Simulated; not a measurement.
# In (body-centred tetragonal) as a reference phase

Wanted: In (body-centred tetragonal) at rest, in the settings of the defect cells.

Program: an electronic-structure code. Level of theory: plane-wave PAW DFT, PBEsol; relaxation of a reference phase for chemical potentials; PAW set soft_1. Results are calculated unless marked as measured.

### Step 1. The structure

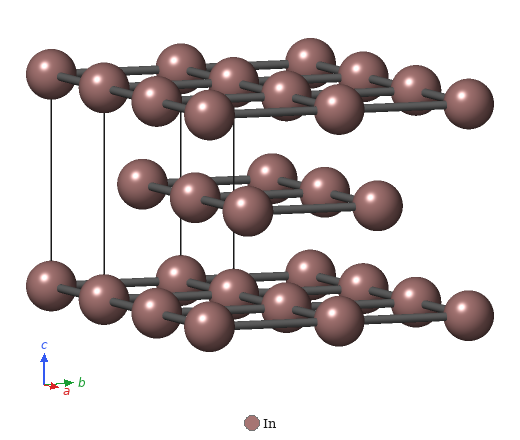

The cell as given, slightly off an axis (indium brown). 3×2×1 cells are drawn. This picture shows the conventional cell, with its axes. Some periodic images of atoms are drawn too.

### Step 2. Reference phase

Lattice and positions are set free, within the symmetry that the program keeps.

The input, In.pbesol/input.yaml:

```yaml
crystal:
  lattice:
    - [-1.62547, 1.62547, 2.4737]
    - [1.62547, -1.62547, 2.4737]
    - [1.62547, 1.62547, -2.4737]
  atoms:
    - { symbol: In, position: [0.0, 0.0, 0.0] }
basis:
  ecutwfc: 420
  xc_grid: 2
hamiltonian:
  xc: pbesol
  pseudopotentials: { kind: paw, paw: { folder: soft_1 }, xc_functional: pbe }
kpoints:
  mp_grid: { grid: [17, 17, 17] }
scf:
  occupations: { method: fermi_dirac, width: 0.05 }
  max_iter: 150
output:
  forces: true
  stress: true
relax:
  f_tol: 0.01
  max_steps: 60
  cell: {}
checkpoint:
  write: "../In.pbesol.run"
  compress: false
  write_wavefunctions: false
  write_every: 100000
```

Started as:

```console
dft run input.yaml --threads 4 --pin off --max-ram 13189MiB --backend cpu --events-out ev --progress --plain --runs-dir out
```

Numbers of over 12 decimals in the logs are rounded to 6 here.

What it wrote:

```text
[... repeated set-up lines and file paths are left out, and long positions are rounded to six places ...]
Engine: dft, aarch64-unknown-linux-gnu
Pseudopotentials: kind: paw
Pseudopotential: In, paw, valence charge 13, recommended cutoff 420 eV (normal), soft_1/In.paw
Functional definition: PBEsol
  exchange = pbesol_x
  correlation = pbesol_c
Crystal: 1 atoms, lattice volume = 26.144 Å³
Basis set: ecut = 420 eV, 533 PW (Γ), exchange–correlation on 48×48×48 points (8 copies of the dense FFT grid, shifted against one another)
Bands: 11, of which v1, the nominal top of the filled ones, is band 7 counted from 1 (6 counted from 0)
Symmetry: 16 space group operations
Space group: I4/mmm (ITA 139), of the structure as read, at distance tolerance 3.0e-5 Å
k-points: 405 of 4913
Non-local potential: In, projectors of the file, l = 0: 2, l = 1: 2, l = 2: 2, l = 3: 1
PAW form: soft (Blöchl's): semilocal exchange-correlation on the pseudo side does not see the compensation charge
PAW frozen core: In, regenerated for the run's functional, and the local potential with it (the file was generated under x = pbe(κ = 0.804, μ = 0.219515), c = pbe(β = 0.066725))
PAW one-centre angular grid: In, 590 points (default); XC on 64 Gauss nodes
Initial density: superposition of atomic densities (chi_scale 0.1, normalization cell)
Initial wavefunctions: pseudopotential atomic-orbital guess
Functional: x = pbesol(κ = 0.804, μ = 0.123457), c = pbesol(β = 0.046)
SCF iter   1: F=—  HF=-5525.506823 eV  |F-HF|=—  |Δ(HF+E_count)|=         —  Δρ=1.55e-2  dr2=8.88e-2  ethr=3.10e-3  ⟨swp⟩=5.8  Hψ=28830  notcnv=0
preconditioner: auto → none  [metal: Δε(μ)=0.006 eV  Ē_g=19.226 eV  σ=0.050 eV  W_gap=0.03  n_scr=8 (ndim 8)  ℏωp=26.2 eV  f_vac=0.000  D(μ)=0.50/eV (n_scr^D=0)  sad-step TF]
SCF iter   2: F=—  HF=-5525.476062 eV  |F-HF|=—  |Δ(HF+E_count)|=   3.08e-2  Δρ=9.39e-3  dr2=2.73e-2  ethr=6.83e-4  ⟨swp⟩=2.5  Hψ=10142  notcnv=0  defer=143
SCF iter   3: F=—  HF=-5525.469383 eV  |F-HF|=—  |Δ(HF+E_count)|=   6.68e-3  Δρ=1.71e-3  dr2=6.90e-4  ethr=2.10e-4  ⟨swp⟩=2.9  Hψ=8436  notcnv=0  defer=143
SCF iter   4: F=—  HF=-5525.469296 eV  |F-HF|=—  |Δ(HF+E_count)|=   8.77e-5  Δρ=7.05e-5  dr2=4.04e-7  ethr=5.30e-6  ⟨swp⟩=1.7  Hψ=7133  notcnv=0  defer=141
SCF iter   5: F=—  HF=-5525.469293 eV  |F-HF|=—  |Δ(HF+E_count)|=   2.12e-6  Δρ=6.92e-6  dr2=6.23e-9  ethr=7.69e-10  ⟨swp⟩=4.9  Hψ=14506  notcnv=0
SCF iter   6: F=-5525.469293 eV  HF=-5525.469293 eV  |F-HF|=1.56e-10  |Δ(HF+E_count)|=   7.41e-9  Δρ=8.43e-7  dr2=1.22e-10  ethr=4.80e-11  ⟨swp⟩=1.5  Hψ=13180  notcnv=0
SCF 1 converged in 6 iterations: F = -5525.469293 eV  dr2 = 1.22e-10
  greatest PAW one-centre occupation: 0.982 electrons in one spin orbital (limit 2), on the In atom at site 0 (counted from 0), in its partial waves of l = 2
relax step   1: F+E_penalty+E_count = -5525.46929341 eV  Δ(F+E_penalty+E_count) = +0.000e0 eV  max|allowed force component| = 0.000e0 eV/Å  Δτ_max = 0.0000 Å  P = -0.952 GPa  Ω = 26.144 Å³  (6 SCF iters, dr2 threshold 1.00e-7 eV, accepted)
[... the SCF cycles and remarks between the steps are left out from here to the last step ...]
relax step   2: F+E_penalty+E_count = -5525.47165265 eV  Δ(F+E_penalty+E_count) = -2.359e-3 eV  max|allowed force component| = 0.000e0 eV/Å  Δτ_max = 0.0000 Å  P = -0.078 GPa  Ω = 25.603 Å³  energy of the carried Pulay correction = +7.220e-5 eV  (4 SCF iters, dr2 threshold 1.00e-7 eV, accepted)
relax step   3: F+E_penalty+E_count = -5525.47242522 eV  Δ(F+E_penalty+E_count) = -7.726e-4 eV  max|allowed force component| = 0.000e0 eV/Å  Δτ_max = 0.0000 Å  P = +0.221 GPa  Ω = 25.432 Å³  energy of the carried Pulay correction = +9.531e-5 eV  (4 SCF iters, dr2 threshold 1.00e-7 eV, accepted)
relax step   4: F+E_penalty+E_count = -5525.47284885 eV  Δ(F+E_penalty+E_count) = -4.236e-4 eV  max|allowed force component| = 0.000e0 eV/Å  Δτ_max = 0.0000 Å  P = +0.308 GPa  Ω = 25.385 Å³  energy of the carried Pulay correction = +1.010e-4 eV  (4 SCF iters, dr2 threshold 1.00e-7 eV, accepted)
relax step   5: F+E_penalty+E_count = -5525.47301482 eV  Δ(F+E_penalty+E_count) = -1.660e-4 eV  max|allowed force component| = 0.000e0 eV/Å  Δτ_max = 0.0000 Å  P = +0.044 GPa  Ω = 25.528 Å³  energy of the carried Pulay correction = +8.129e-5 eV  (3 SCF iters, dr2 threshold 1.00e-7 eV, accepted)
relax step   6: F+E_penalty+E_count = -5525.47301589 eV  Δ(F+E_penalty+E_count) = -1.063e-6 eV  max|allowed force component| = 0.000e0 eV/Å  Δτ_max = 0.0000 Å  P = +0.002 GPa  Ω = 25.552 Å³  energy of the carried Pulay correction = +7.812e-5 eV  (3 SCF iters, dr2 threshold 6.82e-9 eV, accepted)
Initial wavefunctions: pseudopotential atomic-orbital guess (no wavefunctions were taken with the density)
iter 1 solved again at ethr=4.87e-8 eV; its pass at ethr=3.10e-3 eV (dr2=6.33e-6 eV) is discarded
SCF iter   1: F=—  HF=-5525.472945 eV  |F-HF|=—  |Δ(HF+E_count)|=         —  Δρ=6.73e-5  dr2=7.48e-8  ethr=4.87e-8  ⟨swp⟩=3.9  Hψ=43482  notcnv=0
SCF iter   2: F=—  HF=-5525.472943 eV  |F-HF|=—  |Δ(HF+E_count)|=   1.66e-6  Δρ=3.34e-5  dr2=1.78e-8  ethr=5.75e-10  ⟨swp⟩=2.0  Hψ=6546  notcnv=0
SCF iter   3: F=—  HF=-5525.472944 eV  |F-HF|=—  |Δ(HF+E_count)|=   1.23e-7  Δρ=6.96e-6  dr2=1.00e-9  ethr=1.37e-10  ⟨swp⟩=2.1  Hψ=6155  notcnv=0
SCF iter   4: F=—  HF=-5525.472944 eV  |F-HF|=—  |Δ(HF+E_count)|=   5.24e-9  Δρ=4.13e-7  dr2=1.24e-11  ethr=7.71e-12  ⟨swp⟩=2.0  Hψ=6718  notcnv=0
SCF iter   5: F=-5525.472944 eV  HF=-5525.472944 eV  |F-HF|=1.82e-12  |Δ(HF+E_count)|=  1.55e-11  Δρ=1.64e-8  dr2=3.86e-14  ethr=1.00e-12  ⟨swp⟩=5.0  Hψ=14630  notcnv=0
SCF 7 converged in 5 iterations: F = -5525.472944 eV  dr2 = 3.86e-14
relax step   7: F+E_penalty+E_count = -5525.47294362 eV  Δ(F+E_penalty+E_count) = +7.226e-5 eV  max|allowed force component| = 0.000e0 eV/Å  Δτ_max = 0.0000 Å  P = +0.000 GPa  Ω = 25.552 Å³  stress off target by 6.34e-4 GPa  SCF on the basis re-selected at this cell (its energy is not comparable with the rows above)  (5 SCF iters)
basis re-selected at this cell: Δ(F+E_penalty+E_count) = +7.226e-5 eV, ΔP = -0.002 GPa vs the last step (what re-selecting the basis moved, of the pressure what is left beyond the Pulay correction that the steps carried, after the strain that the cell walked [...]
SCF converged after 5 iterations
Free energy (F): -5525.472944 eV
Harris-Foulkes:  -5525.472944 eV  (|F-HF|=1.82e-12)
Internal energy: -5525.469723 eV  (E = F + TS)
E sigma→0 (E₀):  -5525.471333 eV
Entropy (-TS):   -0.003221 eV (-3.221 meV/atom)
Fermi energy:    10.508281 eV
--- Per-component energies (eV) ---
  E_band       = -19.860919
  E_kinetic    = 217.155214
  E_local      = -998.968718  (includes V_loc(G=0)·N_el)
  E_nonlocal   = 328.012091
  E_hartree    = 398.761001
  E_xc         = -142.743792
  E_vxc        = -90.781400  (∫ρ·V_xc dr)
  E_paw        = -4135.126978  (= ΣΔE_a)
  E_vpaw       = -272.800242  (= ΣTr[D̂ρ^β])
  E_aug_tail   = 0.000133  (compensation charges beyond the density's cutoff)
  E_ewald      = -1192.794579
  E_core_change = 0.235903  (= ΣΔE_core)
  E_smearing   = -0.003221  (= −TS)
  E_closure    = -0.000000  (closes the sum)
  Σ components = -5525.472944   (vs F -5525.472944, Δ=0.00e0)
--- Forces (eV/Å), atoms counted from 1 ---
  atom   1  In    -0.00000000     0.00000000    -0.00000000
  max |Σ_I F_I| component: 9.86e-32 eV/Å
--- Stress (GPa, compression-positive) ---
        0.000013       0.000000       0.000000
        0.000000       0.000013       0.000000
        0.000000      -0.000000       0.000634
  P = ⅓ Tr σ = 0.0002 GPa (0.002 kbar)
--- Relaxed structure (6 steps of the walk, 6 accepted, 1 SCFs on fresh bases) ---
  F+E_penalty+E_count = -5525.47294362 eV   max|allowed force component| = 0.000e0 eV/Å   (the final SCF, on the basis selected at the relaxed cell)
  cell:  # Å, volume = 25.5516 Å³
    - [-1.593463, 1.593463, 2.515791]
    - [1.593463, -1.593463, 2.515791]
    - [1.593463, 1.593463, -2.515791]
  atoms:
    - { symbol: In, position: [0.0, 0.0, 0.0] }
```

Run time: 9.8 s. Hardware: 4 threads of Arm Neoverse V1, shared host; peak memory 0.41 GiB; 37 s of CPU time.

The steps of the relaxation:

```
step  energy less that of the first step (eV)  largest force component (eV/Å)  pressure (GPa)  volume (Å³)
   1                                   0.0000                          0.0000           -0.95        26.14
   2                                  -0.0024                          0.0000           -0.08        25.60
   3                                  -0.0031                          0.0000            0.22        25.43
   4                                  -0.0036                          0.0000            0.31        25.38
   5                                  -0.0037                          0.0000            0.04        25.53
   6                                  -0.0037                          0.0000            0.00        25.55
  7*                                  -0.0037                          0.0000            0.00        25.55
```

Relaxation steps marked * repeat the geometry before them on a plane-wave basis chosen anew for their cell, so energy and pressure can jump there.

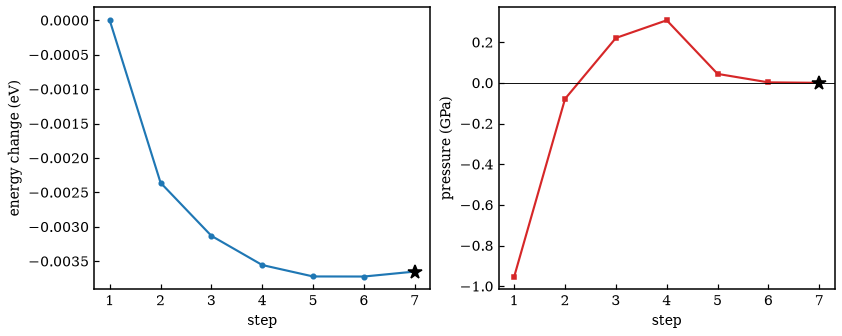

Energy and pressure along the relaxation. Stars mark steps on a basis chosen anew.

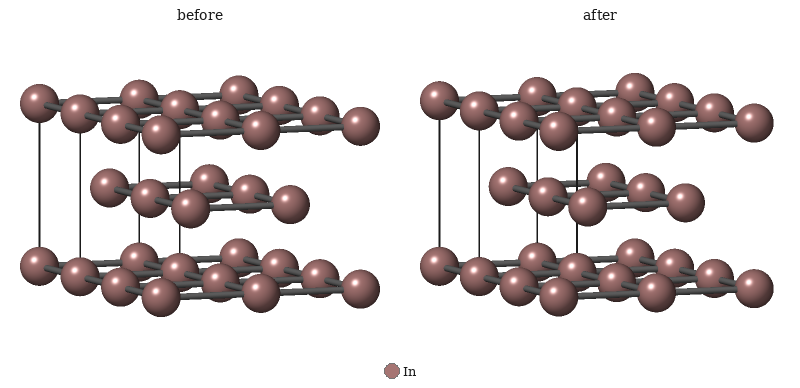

The structure before and after the relaxation, drawn at the same scale.

```
conventional cell, symmetrised  before  after  change
                         a (Å)   3.251  3.187  -2.0 %
                         b (Å)   3.251  3.187  -2.0 %
                         c (Å)   4.947  5.032  +1.7 %
              volume (Å³/atom)   26.14  25.55  -2.3 %
```

The relaxed structure:

```xyz
1
Lattice="-1.5935 1.5935 2.5158 1.5935 -1.5935 2.5158 1.5935 1.5935 -2.5158" Properties=species:S:1:pos:R:3 pbc="T T T"
In    0.0000    0.0000    0.0000
```

Numbers from this step:

* energy per atom on the program's zero: -5525.4713 eV

The relaxation ends with a pressure of 0.00 GPa.

### Step 3. What came out

```
volume per atom, start and end   : 26.14 and 25.55 Å³
cell vectors at the end, lengths : 3.377, 3.377, 3.377 Å
```

In words: The cell shrank by 2.3 % in volume. The energy per atom is on the program's own zero and has a meaning only in differences between runs alike.

[Logs are printed without paths, hosts, clocks, repeated set-up lines and the standing remarks that a program may print on its own settings, such as how far it seeks lower states.]

[Elemental Th, Pa, Ac and Ra were run at their measured lattice, without relaxation.]

[Hosts, paths, dates, database ids (printed as entryN), source tags and the programs' standing remarks are cut or masked in the printed files.]
